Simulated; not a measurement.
# ZnB4: what a guessed cell relaxes into

Where does this trial cell of ZnB4 go when cell and atoms are let free?

Computed with an electronic-structure code (DFT PBE, scalar-relativistic, plane waves, PAW, unless a step's input says otherwise).

### Step 1. The structure to begin with

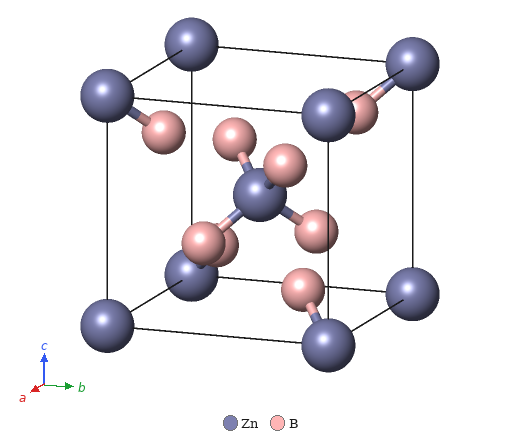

The starting structure, seen slightly off an axis (zinc blue, boron pink). Atoms on the faces are drawn again on the opposite ones. The cell drawn here is the conventional one.

As a file:

```xyz
5
Lattice="-2.3515 2.3515 2.3515 2.3515 -2.3515 2.3515 2.3515 2.3515 -2.3515" Properties=species:S:1:pos:R:3 pbc="T T T"
Zn    0.0000    0.0000    0.0000
B     1.4828   -1.4828    1.4828
B     0.8687    0.8687    0.8687
B     1.4828    1.4828   -1.4828
B    -1.4828    1.4828    1.4828
```

A structure generator made this guess: species swapped into a database cell of GeF4 (I-43m, No. 217), with Zn on the Ge sites and B on the F sites. The dimensions are guesses.

### Step 2. The guess as it stands, on a coarse mesh

Input file input.yaml:

```yaml
crystal:
  lattice:
    - [-2.35146013, 2.35146013, 2.35146013]
    - [2.35146013, -2.35146013, 2.35146013]
    - [2.35146013, 2.35146013, -2.35146013]
  atoms:
    - { symbol: Zn, position: [0.0, 0.0, 0.0] }
    - { symbol: B, position: [0.0, 0.63058078, 0.0] }
    - { symbol: B, position: [0.36941922, 0.36941922, 0.36941922] }
    - { symbol: B, position: [0.0, 0.0, 0.63058078] }
    - { symbol: B, position: [0.63058078, 0.0, 0.0] }
basis:
  ecutwfc: 420
kpoints:
  mp_grid: { grid: [6, 6, 6] }
hamiltonian:
  xc: pbe
scf:
  occupations: { method: gaussian, width: 0.1 }
  lower_state_search: "off"
output:
  forces: true
  stress: true
  eigenvalues: true
```

Run with:

```
$ dft run input.yaml --threads 1 --pin off --max-ram 2560MiB --backend cpu --events-out ev --progress --plain --runs-dir out
```

Log (excerpt; [...] marks lines left out):

```text
Warning: RAYON_NUM_THREADS=1 ignored (pool sized by the plan → 1); use --threads N
[...]
Pseudopotentials: kind: paw
Pseudopotential: Zn, paw, valence charge 12, recommended cutoff 420 eV (normal), Zn.paw
Pseudopotential: B, paw, valence charge 3, recommended cutoff 420 eV (normal), B.paw
Functional definition: PBE
[...]
Crystal: 5 atoms, lattice volume = 52.008 Å³
Basis set: ecut = 420 eV, 959 PW (Γ), exchange–correlation on 60×60×60 points (8 copies of the dense FFT grid, shifted against one another)
Bands: 17, of which v1, the nominal top of the filled ones, is band 12 counted from 1 (11 counted from 0)
Symmetry: 24 space group operations
Space group: I-43m (ITA 217), of the structure as read, at distance tolerance 3.7e-5 Å
[...]
Fermi energy:    8.092902 eV
[...]
--- Forces (eV/Å), atoms counted from 1 ---
  atom   1  Zn     0.00000000    -0.00000000     0.00000000
  atom   2  B    -10.60229497    10.60229497   -10.60229497
  atom   3  B     10.60229497    10.60229497    10.60229497
  atom   4  B    -10.60229497   -10.60229497    10.60229497
  atom   5  B     10.60229497   -10.60229497   -10.60229497
[...]
--- Stress (GPa, compression-positive) ---
       90.629151      -0.000000      -0.000000
        0.000000      90.629151       0.000000
        0.000000       0.000000      90.629151
  P = ⅓ Tr σ = 90.6292 GPa (906.292 kbar)
--- Band table (eV; the first three rows and the last of 16) ---
  k-point 0: bands = ["-5.4990", "-5.2895", "-5.2895", "-5.2895", "-4.4976", "-4.4976", "3.4147", "3.4147", "3.4147", "6.0784", "7.1636", "7.1636", "7.1636", "7.6927", "7.6927", "7.6927", "11.8635"]
[...]
```

It took 1.4 s on 1 thread of Arm Neoverse V2, shared host; peak memory 0.3 GiB.

The probe gives pressure 90.6 GPa, largest force 18.36 eV/Å, gap on this mesh none (metal). A cheap, loose relaxation comes first.

[end of part 1 of 3]
